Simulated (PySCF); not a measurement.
# CHP (methylidynephosphane) at M06-2X/cc-pVTZ

Aim: the energy change on altering one bond length of CHP (methylidynephosphane) at M06-2X/cc-pVTZ, from 2 runs. Input form: a Python script.

The calculation is run with PySCF 2.14.0.

3 further runs of the same task are left out: 3 set aside as unsound or not needed.

### Step 1. Starting point

The species is CHP (3 atoms), meant as a singlet with charge 0. SMILES: `C#P`. Geometry: relaxed at GFN2-xTB.

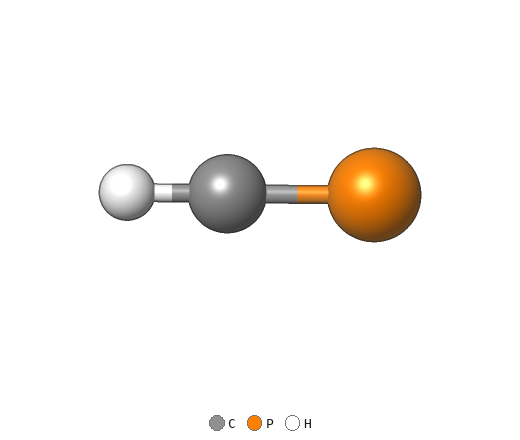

The structure, seen from a chosen angle (carbon grey, phosphorus orange, hydrogen white).

### Step 2. The energy at M06-2X/cc-pVTZ

Contents of job.py:

```python
from pyscf import gto, dft

mol = gto.M(
    atom='''
C     -0.259081     0.113081    -0.125553
P      2.171711    -0.968825     1.085100
H     -1.912630     0.855744    -0.959546
''',
    unit='bohr',
    max_memory=1860,
    basis='cc-pvtz',
    charge=0,
    verbose=4,
)

mf = dft.RKS(mol)
mf.xc = 'm06-2x'
mf.conv_tol = 1e-10
mf.grids.level = 5
mf.kernel()
if not mf.converged:
    mf = mf.newton().run(mf.mo_coeff, mf.mo_occ)

etot = mf.e_tot
print('E = %.10f Eh' % etot)
```

Started as:

```
OMP_NUM_THREADS=1 python job.py
```

The program printed:

```text
PySCF version 2.14.0

[INPUT] num. atoms = 3
[INPUT] num. electrons = 22
[INPUT] charge = 0
[INPUT] spin (= nelec alpha-beta = 2S) = 0
[INPUT] symmetry False subgroup None
[INPUT] Mole.unit = bohr
[INPUT] Symbol           X                Y                Z      unit          X                Y                Z       unit  Magmom
[INPUT]  1 C     -0.137099760982   0.059839888188  -0.066439786363 AA   -0.259081000000   0.113081000000  -0.125553000000 Bohr   0.0
[INPUT]  2 P      1.149219969904  -0.512680111370   0.574210191569 AA    2.171711000000  -0.968825000000   1.085100000000 Bohr   0.0
[INPUT]  3 H     -1.012120208922   0.452840223182  -0.507769876029 AA   -1.912630000000   0.855744000000  -0.959546000000 Bohr   0.0

nuclear repulsion = 36.8451944228027
number of shells = 24
number of NR pGTOs = 117
number of NR cGTOs = 78
basis = cc-pvtz
ecp = {}

******** <class 'pyscf.dft.rks.RKS'> ********
method = RKS
initial guess = minao
damping factor = 0
level_shift factor = 0
DIIS = <class 'pyscf.scf.diis.CDIIS'>
diis_start_cycle = 1
diis_space = 8
diis_damp = 0
SCF conv_tol = 1e-10
SCF conv_tol_grad = None
SCF max_cycles = 50
direct_scf = True
direct_scf_tol = 1e-13
XC library pyscf.dft.libxc version 7.0.0
    S. Lehtola, C. Steigemann, M. J.T. Oliveira, and M. A.L. Marques.,  SoftwareX 7, 1–5 (2018)
XC functionals = m06-2x
    Y. Zhao and D. G. Truhlar.,  Theor. Chem. Acc. 120, 215 (2008)
    Y. Zhao and D. G. Truhlar.,  Theor. Chem. Acc. 120, 215 (2008)
radial grids:
    Treutler-Ahlrichs [JCP 102, 346 (1995); DOI:10.1063/1.469408] (M4) radial grids

becke partition: Becke, JCP 88, 2547 (1988); DOI:10.1063/1.454033
pruning grids: <function nwchem_prune>
grids dens level: 5
symmetrized grids: False
atomic radii adjust function: <function treutler_atomic_radii_adjust>
small_rho_cutoff = 0
Set gradient conv threshold to 1e-05
Initial guess from minao.
tot grids = 110112
init E= -380.059971641343
  HOMO = -0.316161650236324  LUMO = -0.0759147244690256  gap/eV = 6.53745
cycle= 1 E= -379.977076880687  delta_E= 0.0829  |g|= 0.189  |ddm|=  1.4
  HOMO = -0.315928431863145  LUMO = -0.00573891466205279  gap/eV = 8.44069
cycle= 2 E= -379.978347691277  delta_E= -0.00127  |g|= 0.163  |ddm|= 0.216
  HOMO = -0.339511613671314  LUMO = -0.0186698787127189  gap/eV = 8.73055
cycle= 3 E= -379.983177950411  delta_E= -0.00483  |g|= 0.096  |ddm|= 0.137
  HOMO = -0.33818948587299  LUMO = -0.0179832849682591  gap/eV = 8.71325
cycle= 4 E= -379.985836916427  delta_E= -0.00266  |g|= 0.00944  |ddm|= 0.0565
  HOMO = -0.335709104161898  LUMO = -0.015930298531485  gap/eV = 8.70162
cycle= 5 E= -379.985864104568  delta_E= -2.72e-05  |g|= 0.00184  |ddm|= 0.00916
  HOMO = -0.336005315723025  LUMO = -0.0161687837760086  gap/eV = 8.70320
cycle= 6 E= -379.985864921401  delta_E= -8.17e-07  |g|= 0.000262  |ddm|= 0.00199
  HOMO = -0.336014583310905  LUMO = -0.0161676404030676  gap/eV = 8.70348
cycle= 7 E= -379.985864946953  delta_E= -2.56e-08  |g|= 0.00011  |ddm|= 0.000478
  HOMO = -0.336013854919931  LUMO = -0.0161706971196276  gap/eV = 8.70338
cycle= 8 E= -379.985864950832  delta_E= -3.88e-09  |g|= 7.06e-06  |ddm|= 0.000172
  HOMO = -0.336013351020106  LUMO = -0.0161697208892517  gap/eV = 8.70339
cycle= 9 E= -379.985864950854  delta_E= -2.22e-11  |g|= 2.01e-06  |ddm|= 1.96e-05
  HOMO = -0.33601330864969  LUMO = -0.0161698273980137  gap/eV = 8.70338
Extra cycle  E= -379.98586495085  delta_E= 3.3e-12  |g|= 3.63e-06  |ddm|= 4.51e-06
converged SCF energy = -379.98586495085
E = -379.9858649509 Eh
```

It took 11 s on 1 thread of Arm Neoverse V1, shared host; peak memory 0.42 GiB.

### Step 3. The distorted shape

Contents of run.py:

```python
from pyscf import gto, dft

mol = gto.Mole()
mol.atom = [
    ('C', (-1.166173, 0.517863, -0.578968)),
    ('P', (1.149220, -0.512680, 0.574210)),
    ('H', (-2.041193, 0.910863, -1.020298)),
]
mol.max_memory = 1860
mol.basis = 'cc-pvtz'
mol.verbose = 3
mol.build()

mf = dft.RKS(mol)
mf.xc = 'm06-2x'
mf.grids.level = 5
mf.conv_tol = 1e-10
mf.kernel()
if not mf.converged:
    mf = mf.newton().run(mf.mo_coeff, mf.mo_occ)

e_final = mf.e_tot
print('E(%s) = %.9f' % ('M06-2X', e_final))
```

Started as:

```
OMP_NUM_THREADS=1 python run.py
```

The program printed:

```text
converged SCF energy = -379.644692668781
E(M06-2X) = -379.644692669
```

Run time: 21 s. Hardware: 1 thread of Arm Neoverse V1, shared host; peak memory 0.42 GiB.

### Step 4. Outcome

At M06-2X/cc-pVTZ:

| quantity | value |
| --- | --- |
| first shape: total energy | -379.98586 Eh |
| first shape: dipole moment | 0.28 D |
| first shape: HOMO energy | -9.14 eV |
| first shape: LUMO energy | -0.44 eV |
| first shape: HOMO–LUMO gap | 8.70 eV |
| distorted shape: total energy | -379.64469 Eh |
| distorted shape: dipole moment | 1.36 D |
| distorted shape: HOMO energy | -6.90 eV |
| distorted shape: LUMO energy | -3.45 eV |
| distorted shape: HOMO–LUMO gap | 3.45 eV |
| energy change with the C1–P2 bond stretched from 1.547 to 2.784 Å | 9.284 eV |

What this shows: One bond (distorted shape) is far stretched, which a spin-restricted single reference describes badly; a broken-symmetry solution may lie lower. With the C1–P2 bond stretched from 1.547 to 2.784 Å the energy rises by 9.28 eV (214 kcal/mol). The first shape isn't relaxed at this level, so the change isn't measured from a minimum. A restricted reference can't describe the breaking bond well at this length. Mulliken charges (first shape) run from -0.30 on C1 to +0.20 on H3; they depend strongly on the basis.
